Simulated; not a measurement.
**C₂H₄ClIO: single points with varied inputs**

Aim: run C₂H₄ClIO under a spread of inputs, and see what each costs and gives.

The runs use an electronic-structure code, Gaussian basis; the settings change from run to run.

**1. The molecule**

The geometry comes from an earlier relaxation with PBE0-D4 in a triple-zeta def2 set; it is a stationary point, not always the lowest conformer. I takes a core potential in def2 sets; no spin-orbit term is included.

9 atoms, charge 0, spin multiplicity 1.

Atoms are counted from 1 here; the program's logs count them from 0.

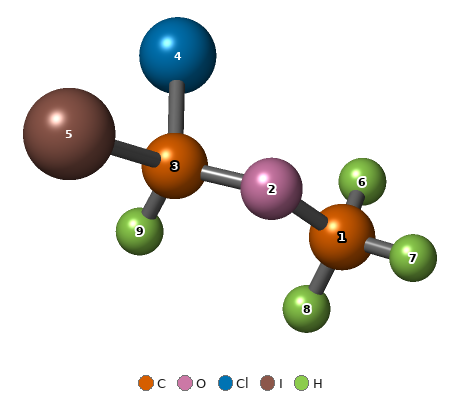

The geometry (carbon orange, oxygen pink, chlorine blue, iodine brown, hydrogen green); atoms are numbered from 1 in the order of the file.

**2. wPBEh/def2-mTZVPP**

in.yaml reads:

```yaml
crystal:
  periodic: [false, false, false]
  atoms:
    - {symbol: C, position_ang: [0.696898, -1.072054, -0.148857]}
    - {symbol: O, position_ang: [0.703596, 0.333998, 0.052875]}
    - {symbol: C, position_ang: [-0.529430, 0.874926, 0.181998]}
    - {symbol: Cl, position_ang: [-1.433242, 0.922632, -1.371393]}
    - {symbol: I, position_ang: [-0.307954, 2.847108, 0.985736]}
    - {symbol: H, position_ang: [0.242962, -1.322023, -1.111031]}
    - {symbol: H, position_ang: [1.738453, -1.385568, -0.137577]}
    - {symbol: H, position_ang: [0.151798, -1.575779, 0.656974]}
    - {symbol: H, position_ang: [-1.174482, 0.330661, 0.874274]}
basis:
  gaussian: {orbitals: def2-mTZVPP}
hamiltonian: {xc: {name: wPBEh}}
output: {forces: true}
```

Started as:

```
> dft run in.yaml --threads 4 --pin off --events-out ev --progress --plain --max-ram 10444MiB
```

Standard output (excerpt; [...] marks lines left out):

```text
Functional definition: wPBEh
  name "wPBEh"
  cite "Heyd, Scuseria & Ernzerhof, J. Chem. Phys. 118, 8207 (2003) doi:10.1063/1.1564060"
  cite "Krukau, Vydrov, Izmaylov & Scuseria, J. Chem. Phys. 125, 224106 (2006) doi:10.1063/1.2404663"
  cite "Heyd & Scuseria, J. Chem. Phys. 120, 7274 (2004) doi:10.1063/1.1668634"
  cite "Ernzerhof & Perdew, J. Chem. Phys. 109, 3313 (1998) doi:10.1063/1.476928"
  cite "Perdew, Burke & Ernzerhof, Phys. Rev. Lett. 77, 3865 (1996) doi:10.1103/PhysRevLett.77.3865"
  parent pbe
[...]
1334 factors; integrals over basis functions are off by at most 1.2e-3 eV
91 factors; integrals over basis functions are off by at most 5.1e-7 eV
[...]
mean field -24800.92246869 eV, -911.4170900554 hartree, gradient 2.4e-5 eV, S^2 0.000000; 0 other end points of the search recorded, 0 dependent functions left out
[...]
reference -24800.92250539 eV, -911.4170914041 hartree; 33, 33 occupied and 112, 112 virtual orbitals, 1334 factors
Total energy: -24800.92250539 eV, -911.4170914041 hartree
Atom 0 at     0.696898    -1.072054    -0.148857 Å, force     0.009865    -0.151378    -0.011237 eV/Å
Atom 1 at     0.703596     0.333998     0.052875 Å, force     0.039320     0.085642     0.012571 eV/Å
Atom 2 at    -0.529430     0.874926     0.181998 Å, force     0.031609    -0.141237     0.147407 eV/Å
Atom 3 at    -1.433242     0.922632    -1.371393 Å, force    -0.146850    -0.011828    -0.260439 eV/Å
Atom 4 at    -0.307954     2.847108     0.985736 Å, force     0.040733     0.249684     0.116059 eV/Å
Atom 5 at     0.242962    -1.322023    -1.111031 Å, force    -0.000852    -0.001502    -0.020290 eV/Å
Atom 6 at     1.738453    -1.385568    -0.137577 Å, force     0.017607    -0.003276     0.000287 eV/Å
Atom 7 at     0.151798    -1.575779     0.656974 Å, force     0.002186    -0.006111     0.011871 eV/Å
Atom 8 at    -1.174482     0.330661     0.874274 Å, force     0.006382    -0.019993     0.003771 eV/Å
Dipole moment:     0.057982    -0.506726     0.155645 e Å
```

It took 2.9 s on 4 threads of Arm Neoverse V1, shared host.

Largest force 0.299 eV/Å, dipole 2.56 D.

**3. r2SCAN/ANO-RCC-VTZP**

This run has coordinates scaled by 0.96, D3(BJ) dispersion.

in.yaml reads:

```yaml
crystal:
  periodic: [false, false, false]
  atoms:
    - {symbol: C, position_ang: [0.669022, -1.029172, -0.142902]}
    - {symbol: O, position_ang: [0.675452, 0.320638, 0.050760]}
    - {symbol: C, position_ang: [-0.508253, 0.839929, 0.174718]}
    - {symbol: Cl, position_ang: [-1.375913, 0.885727, -1.316537]}
    - {symbol: I, position_ang: [-0.295636, 2.733223, 0.946307]}
    - {symbol: H, position_ang: [0.233244, -1.269142, -1.066590]}
    - {symbol: H, position_ang: [1.668915, -1.330146, -0.132073]}
    - {symbol: H, position_ang: [0.145726, -1.512748, 0.630695]}
    - {symbol: H, position_ang: [-1.127502, 0.317435, 0.839303]}
basis:
  gaussian: {orbitals: ANO-RCC-VTZP}
hamiltonian: {xc: {name: r2SCAN}, dispersion: d3bj}
```

The command is unchanged.

Standard output (excerpt; [...] marks lines left out):

```text
Warning: the engine holds no damping parameters fitted to this dispersion correction and functional, so the run takes those fitted to r2scan beside the three-body term, which d3bj leaves out (hamiltonian.dispersion, under Limitations)
Functional definition: r2SCAN
  name "r2SCAN"
  cite "Furness, Kaplan, Ning, Perdew & Sun, J. Phys. Chem. Lett. 11, 8208 (2020) doi:10.1021/acs.jpclett.0c02405"
  cite "Furness, Kaplan, Ning, Perdew & Sun, J. Phys. Chem. Lett. 11, 9248 (2020) doi:10.1021/acs.jpclett.0c03077"
  parent r2scan
[...]
1801 factors; their error is unknown
[...]
mean field -210374.26513376 eV, -7731.1116468672 hartree, gradient 6.0e-5 eV, S^2 0.000000; 0 other end points of the search recorded, 0 dependent functions left out
reference -210374.26515541 eV, -7731.1116476628 hartree; 47, 47 occupied and 201, 201 virtual orbitals, 1801 factors
Total energy: -210374.33164185 eV, -7731.1140909943 hartree
Relativity: scalar
```

It took 13 s on 4 threads of Arm Neoverse V1, shared host; peak memory 0.57 GiB.

**4. wB97X/def2-SVPD**

Options: charge -1, multiplicity 2, the search for lower states set to off.

in.yaml reads:

```yaml
crystal:
  periodic: [false, false, false]
  atoms:
    - {symbol: C, position_ang: [0.696898, -1.072054, -0.148857]}
    - {symbol: O, position_ang: [0.703596, 0.333998, 0.052875]}
    - {symbol: C, position_ang: [-0.529430, 0.874926, 0.181998]}
    - {symbol: Cl, position_ang: [-1.433242, 0.922632, -1.371393]}
    - {symbol: I, position_ang: [-0.307954, 2.847108, 0.985736]}
    - {symbol: H, position_ang: [0.242962, -1.322023, -1.111031]}
    - {symbol: H, position_ang: [1.738453, -1.385568, -0.137577]}
    - {symbol: H, position_ang: [0.151798, -1.575779, 0.656974]}
    - {symbol: H, position_ang: [-1.174482, 0.330661, 0.874274]}
basis:
  gaussian: {orbitals: def2-SVPD}
total_charge: -1
magnetization: {spin_polarized: true, initial_magnetization: 1}
hamiltonian: {xc: {name: wB97X}}
scf: {lower_state_search: off}
output: {forces: true}
```

The command is unchanged.

Standard output (excerpt; [...] marks lines left out):

```text
Functional definition: wB97X
  name "wB97X"
  cite "Chai & Head-Gordon, J. Chem. Phys. 128, 084106 (2008) doi:10.1063/1.2834918"
  cite "Becke, J. Chem. Phys. 107, 8554 (1997) doi:10.1063/1.475007"
[...]
  # The coefficients of nought are those of the uniform gas.
[...]
      + exact_x_lr(omega)
[...]
      + integral(e_c_pw_opposite_spin*poly(b97_u_opposite, 1, cos1, cos2, cos3, cos4))
[...]
1629 factors; integrals over basis functions are off by at most 1.1e-3 eV
533 factors; integrals over basis functions are off by at most 3.6e-5 eV
[...]
mean field -24802.42686901 eV, -911.4723757473 hartree, gradient 7.1e-6 eV, S^2 0.755756; 0 other end points of the search recorded, 0 dependent functions left out
[...]
reference -24802.42684495 eV, -911.4723748633 hartree; 34, 33 occupied and 123, 124 virtual orbitals, 1629 factors
Total energy: -24802.42684495 eV, -911.4723748633 hartree
Atom 0 at     0.696898    -1.072054    -0.148857 Å, force     0.284833     0.737208     0.105838 eV/Å
Atom 1 at     0.703596     0.333998     0.052875 Å, force     0.357012    -1.312131    -0.316028 eV/Å
Atom 2 at    -0.529430     0.874926     0.181998 Å, force    -0.442963    -2.219296    -0.595246 eV/Å
Atom 3 at    -1.433242     0.922632    -1.371393 Å, force    -0.542082    -0.402775    -1.144332 eV/Å
Atom 4 at    -0.307954     2.847108     0.985736 Å, force     0.506534     4.106891     1.864813 eV/Å
Atom 5 at     0.242962    -1.322023    -1.111031 Å, force    -0.158471    -0.079836    -0.262164 eV/Å
Atom 6 at     1.738453    -1.385568    -0.137577 Å, force     0.374626    -0.219275    -0.021089 eV/Å
Atom 7 at     0.151798    -1.575779     0.656974 Å, force    -0.164618    -0.111353     0.201717 eV/Å
Atom 8 at    -1.174482     0.330661     0.874274 Å, force    -0.214873    -0.499433     0.166491 eV/Å
Dipole moment:     0.095011    -1.065992    -0.166323 e Å
Checks for a lower state left out: stability, starts, cluster_reference, orbital_swaps, neighbouring_geometries, increment
```

It took 12 s on 4 threads of Arm Neoverse V1, shared host; peak memory 0.64 GiB.

Largest force 4.539 eV/Å, ⟨S²⟩ 0.756.

**5. B2PLYP/x2c-TZVPPall**

Options: high accuracy.

Changes to in.yaml since step 4:

```diff
@@ -13,7 +13,4 @@
 basis:
-  gaussian: {orbitals: def2-SVPD}
-total_charge: -1
-magnetization: {spin_polarized: true, initial_magnetization: 1}
-hamiltonian: {xc: {name: wB97X}}
-scf: {lower_state_search: off}
-output: {forces: true}
+  gaussian: {orbitals: x2c-TZVPPall}
+hamiltonian: {xc: {name: B2PLYP}}
+accuracy: high
```

Launched as before.

Standard output (excerpt; [...] marks lines left out):

```text
Functional definition: B2PLYP
  name "B2PLYP"
  cite "Grimme, J. Chem. Phys. 124, 034108 (2006) doi:10.1063/1.2148954"
  cite "Becke, Phys. Rev. A 38, 3098 (1988) doi:10.1103/PhysRevA.38.3098"
  cite "Lee, Yang & Parr, Phys. Rev. B 37, 785 (1988) doi:10.1103/PhysRevB.37.785"
[...]
4402 factors; integrals over basis functions are off by at most 4.8e-8 eV
[...]
mean field -210347.85421297 eV, -7730.1410634301 hartree, gradient 1.6e-8 eV, S^2 0.000000; 0 other end points of the search recorded, 0 dependent functions left out
26 core orbitals not correlated: weight in the atoms' cores, before any rotation towards them, 1.000 or more for the frozen orbitals, at most 0.000 for the correlated occupied ones
reference -210347.85423921 eV, -7730.1410643945 hartree; 21, 21 occupied and 204, 204 virtual orbitals, 4402 factors
second order -41.45604668 eV of doubles, -0.00000000 eV of singles
Total energy: -210359.04737181 eV, -7730.5524044307 hartree
Relativity: scalar
```

Run time: 28 s. Hardware: 4 threads of Arm Neoverse V1, shared host; peak memory 1.9 GiB.

**6. BCCD(T)/def2-SVP**

This run has 1 DIIS vectors, high accuracy.

Changes to in.yaml since step 5:

```diff
@@ -13,4 +13,5 @@
 basis:
-  gaussian: {orbitals: x2c-TZVPPall}
-hamiltonian: {xc: {name: B2PLYP}}
+  gaussian: {orbitals: def2-SVP}
+hamiltonian: {xc: {name: HF}}
+correlation: {method: bccd_t, diis_vectors: 1}
 accuracy: high
```

The command is unchanged.

Standard output (excerpt; [...] marks lines left out):

```text
Functional definition: HF
  name "HF"
  cite "Fock, Z. Phys. 61, 126 (1930) doi:10.1007/BF01340294"
  parent pbe
[...]
2534 factors; integrals over basis functions are off by at most 7.9e-9 eV
[...]
mean field -24729.13377183 eV, -908.7789041057 hartree, gradient 1.8e-8 eV, S^2 0.000000; 0 other end points of the search recorded, 0 dependent functions left out
12 core orbitals not correlated: weight in the atoms' cores, before any rotation towards them, 1.000 or more for the frozen orbitals, at most 0.000 for the correlated occupied ones
reference -24729.13377183 eV, -908.7789041057 hartree; 21, 21 occupied and 73, 73 virtual orbitals, 2534 factors
second order -19.62147017 eV of doubles, -0.00000000 eV of singles
cycle   1  -20.19332054 eV  change   -5.7e-1 eV  update   1.0e-1
[...]
cycle  29  -20.75991501 eV  change    3.6e-9 eV  update   3.5e-9
perturbative correction -0.62917444 eV, -0.0231217344 hartree
Total energy: -24750.52286128 eV, -909.5649386451 hartree
```

Wall time 37 s (4 threads of Arm Neoverse V1, shared host); peak memory 1.2 GiB.

**7. B97M-V/def2-TZVPD**

Options: charge +1, multiplicity 2.

Changes to in.yaml since step 6:

```diff
@@ -13,5 +13,6 @@
 basis:
-  gaussian: {orbitals: def2-SVP}
-hamiltonian: {xc: {name: HF}}
-correlation: {method: bccd_t, diis_vectors: 1}
-accuracy: high
+  gaussian: {orbitals: def2-TZVPD}
+total_charge: 1
+magnetization: {spin_polarized: true, initial_magnetization: 1}
+hamiltonian: {xc: {name: B97M-V}}
+output: {forces: true}
```

Same command.

Standard output (excerpt; [...] marks lines left out):

```text
Functional definition: B97M-V
  name "B97M-V"
  cite "Mardirossian & Head-Gordon, J. Chem. Phys. 142, 074111 (2015) doi:10.1063/1.4907719"
  cite "Becke, J. Chem. Phys. 107, 8554 (1997) doi:10.1063/1.475007"
  cite "Vydrov & Van Voorhis, J. Chem. Phys. 133, 244103 (2010) doi:10.1063/1.3521275"
  # Of w^i u^j: cxij and so on, Table III.
[...]
  gx(w, u) = cx00 + cx01*u + cx02*u^2 + (cx10 + cx11*u)*w
  gss(w, u) = css00 + css02*u^2 + css10*w + (css32*w^3 + css42*w^4)*u^2
  gos(w, u) = cos00 + cos01*u + cos03*u^3 + cos10*w + cos32*w^3*u^2
[...]
      + integral(e_c_pw_mod_opposite_spin*gos(b97_w_opposite, b97_u_opposite)) + vv10(b, c)
1430 factors; their error is unknown
[...]
mean field -24797.73678495 eV, -911.3000183372 hartree, gradient 8.9e-6 eV, S^2 0.754316; 8 other end points of the search recorded, 0 dependent functions left out
[...]
Total energy: -24797.73685966 eV, -911.3000210827 hartree
Atom 0 at     0.696898    -1.072054    -0.148857 Å, force     0.150590    -1.106263     0.026683 eV/Å
Atom 1 at     0.703596     0.333998     0.052875 Å, force    -0.284005     1.146577     0.049249 eV/Å
Atom 2 at    -0.529430     0.874926     0.181998 Å, force    -0.162842    -1.428722    -0.385825 eV/Å
Atom 3 at    -1.433242     0.922632    -1.371393 Å, force     0.207576     0.600093     0.472087 eV/Å
Atom 4 at    -0.307954     2.847108     0.985736 Å, force     0.042663     0.226179    -0.202334 eV/Å
Atom 5 at     0.242962    -1.322023    -1.111031 Å, force     0.133454     0.111973     0.218649 eV/Å
Atom 6 at     1.738453    -1.385568    -0.137577 Å, force    -0.246830     0.144616    -0.002023 eV/Å
Atom 7 at     0.151798    -1.575779     0.656974 Å, force     0.093217     0.130117    -0.154562 eV/Å
Atom 8 at    -1.174482     0.330661     0.874274 Å, force     0.066176     0.175431    -0.021924 eV/Å
Dipole moment:     0.031604    -0.392830     0.213421 e Å
```

It took 97 s on 4 threads of Arm Neoverse V1, shared host; peak memory 1.3 GiB.

Largest force 1.489 eV/Å, ⟨S²⟩ 0.754.

**8. r2SCAN0/def2-TZVP**

This run has charge -1, multiplicity 2, atoms shaken by 0.08 Å.

in.yaml reads:

```yaml
crystal:
  periodic: [false, false, false]
  atoms:
    - {symbol: C, position_ang: [0.772751, -1.159920, -0.140400]}
    - {symbol: O, position_ang: [0.593788, 0.460220, -0.035714]}
    - {symbol: C, position_ang: [-0.520850, 0.778327, 0.176455]}
    - {symbol: Cl, position_ang: [-1.627784, 0.942020, -1.275156]}
    - {symbol: I, position_ang: [-0.242959, 2.816522, 0.889502]}
    - {symbol: H, position_ang: [0.105157, -1.241870, -1.145761]}
    - {symbol: H, position_ang: [1.732014, -1.421284, -0.143297]}
    - {symbol: H, position_ang: [0.003762, -1.641043, 0.642090]}
    - {symbol: H, position_ang: [-1.027014, 0.269959, 0.918126]}
basis:
  gaussian: {orbitals: def2-TZVP}
total_charge: -1
magnetization: {spin_polarized: true, initial_magnetization: 1}
hamiltonian: {xc: {name: r2SCAN0}}
```

Launched as before.

Standard output (excerpt; [...] marks lines left out):

```text
Functional definition: r2SCAN0
  name "r2SCAN0"
  cite "Bursch, Neugebauer, Ehlert & Grimme, J. Chem. Phys. 156, 134105 (2022) doi:10.1063/5.0086040"
  cite "Furness, Kaplan, Ning, Perdew & Sun, J. Phys. Chem. Lett. 11, 8208 (2020) doi:10.1021/acs.jpclett.0c02405"
  cite "Furness, Kaplan, Ning, Perdew & Sun, J. Phys. Chem. Lett. 11, 9248 (2020) doi:10.1021/acs.jpclett.0c03077"
  parent r2scan
[...]
1373 factors; their error is unknown
[...]
mean field -24807.81654084 eV, -911.6704425339 hartree, gradient 2.6e-5 eV, S^2 0.762481; 2 other end points of the search recorded, 0 dependent functions left out
reference -24807.81655135 eV, -911.6704429201 hartree; 34, 33 occupied and 170, 171 virtual orbitals, 1373 factors
Total energy: -24807.81655135 eV, -911.6704429201 hartree
```

Run time: 15 s. Hardware: 4 threads of Arm Neoverse V1, shared host; peak memory 0.84 GiB.

⟨S²⟩ 0.762.

**9. r2SCAN0/def2-TZVP**

Set apart from the defaults: D3(BJ) with three-body dispersion.

in.yaml reads:

```yaml
crystal:
  periodic: [false, false, false]
  atoms:
    - {symbol: C, position_ang: [0.696898, -1.072054, -0.148857]}
    - {symbol: O, position_ang: [0.703596, 0.333998, 0.052875]}
    - {symbol: C, position_ang: [-0.529430, 0.874926, 0.181998]}
    - {symbol: Cl, position_ang: [-1.433242, 0.922632, -1.371393]}
    - {symbol: I, position_ang: [-0.307954, 2.847108, 0.985736]}
    - {symbol: H, position_ang: [0.242962, -1.322023, -1.111031]}
    - {symbol: H, position_ang: [1.738453, -1.385568, -0.137577]}
    - {symbol: H, position_ang: [0.151798, -1.575779, 0.656974]}
    - {symbol: H, position_ang: [-1.174482, 0.330661, 0.874274]}
basis:
  gaussian: {orbitals: def2-TZVP}
hamiltonian: {xc: {name: r2SCAN0}, dispersion: d3bjatm}
output: {forces: true}
```

The command is unchanged.

Standard output (excerpt; [...] marks lines left out):

```text
Functional definition: r2SCAN0
  name "r2SCAN0"
  cite "Bursch, Neugebauer, Ehlert & Grimme, J. Chem. Phys. 156, 134105 (2022) doi:10.1063/5.0086040"
  cite "Furness, Kaplan, Ning, Perdew & Sun, J. Phys. Chem. Lett. 11, 8208 (2020) doi:10.1021/acs.jpclett.0c02405"
  cite "Furness, Kaplan, Ning, Perdew & Sun, J. Phys. Chem. Lett. 11, 9248 (2020) doi:10.1021/acs.jpclett.0c03077"
  parent r2scan
[...]
1373 factors; their error is unknown
[...]
mean field -24810.13769838 eV, -911.7557435000 hartree, gradient 1.8e-5 eV, S^2 0.000000; 0 other end points of the search recorded, 0 dependent functions left out
[...]
reference -24810.13770732 eV, -911.7557438285 hartree; 33, 33 occupied and 171, 171 virtual orbitals, 1373 factors
Total energy: -24810.21494719 eV, -911.7585823415 hartree
Atom 0 at     0.696898    -1.072054    -0.148857 Å, force     0.005096    -0.108012    -0.023592 eV/Å
Atom 1 at     0.703596     0.333998     0.052875 Å, force    -0.166620    -0.007028    -0.007891 eV/Å
Atom 2 at    -0.529430     0.874926     0.181998 Å, force     0.019733    -0.110365     0.077588 eV/Å
Atom 3 at    -1.433242     0.922632    -1.371393 Å, force     0.053347    -0.013894     0.049091 eV/Å
Atom 4 at    -0.307954     2.847108     0.985736 Å, force     0.001074    -0.041457    -0.020847 eV/Å
Atom 5 at     0.242962    -1.322023    -1.111031 Å, force     0.066335     0.053533     0.142478 eV/Å
Atom 6 at     1.738453    -1.385568    -0.137577 Å, force    -0.161321     0.061906    -0.000081 eV/Å
Atom 7 at     0.151798    -1.575779     0.656974 Å, force     0.075766     0.092551    -0.112079 eV/Å
Atom 8 at    -1.174482     0.330661     0.874274 Å, force     0.106589     0.072766    -0.104666 eV/Å
Dipole moment:     0.055137    -0.518280     0.155556 e Å
```

Wall time 6.5 s (4 threads of Arm Neoverse V1, shared host); peak memory 0.61 GiB.

Largest force 0.173 eV/Å, dipole 2.61 D.

**10. The runs in one table**

| level | charge | multiplicity | geometry | functions | energy (eV) | time |
| --- | --- | --- | --- | --- | --- | --- |
| wPBEh/def2-mTZVPP | 0 | 1 | relaxed | 145 | -24800.923 | 2.9 s |
| r2SCAN/ANO-RCC-VTZP | 0 | 1 | scaled | 248 | -210374.332 | 13 s |
| wB97X/def2-SVPD | -1 | 2 | relaxed | 157 | -24802.427 | 12 s |
| B2PLYP/x2c-TZVPPall | 0 | 1 | relaxed | 251 | -210359.047 | 28 s |
| BCCD(T)/def2-SVP | 0 | 1 | relaxed | 106 | -24750.523 | 37 s |
| B97M-V/def2-TZVPD | 1 | 2 | relaxed | 255 | -24797.737 | 97 s |
| r2SCAN0/def2-TZVP | -1 | 2 | shaken | 204 | -24807.817 | 15 s |
| r2SCAN0/def2-TZVP | 0 | 1 | relaxed | 204 | -24810.215 | 6.5 s |

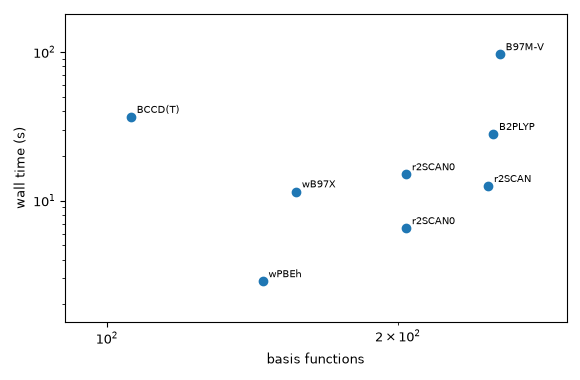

Wall time against the number of basis functions (shared host).

**11. Results**

```
                                         quantity                     value
                                             runs                         8
                                         quickest  wPBEh/def2-mTZVPP, 2.9 s
                                          slowest   B97M-V/def2-TZVPD, 97 s
spread of total energies, same state and geometry               185608.5 eV
                  dipole, same state and geometry            2.56 to 2.61 D
```

B97M-V/def2-TZVPD took 34 times as long as wPBEh/def2-mTZVPP. The jobs differ in tasks and options as well as level. The totals spread over 185609 eV; they can't be compared across methods or bases. Some of these runs are scalar-relativistic and others not, which shifts the totals of all-electron atoms past neon by eV; core potentials, where a basis has them, take the core out of the total altogether. At the PBE0-D4/def2-TZVP geometry and in the same state, runs without warnings or point charges leave forces up to 0.30 eV/Å (wPBEh/def2-mTZVPP).
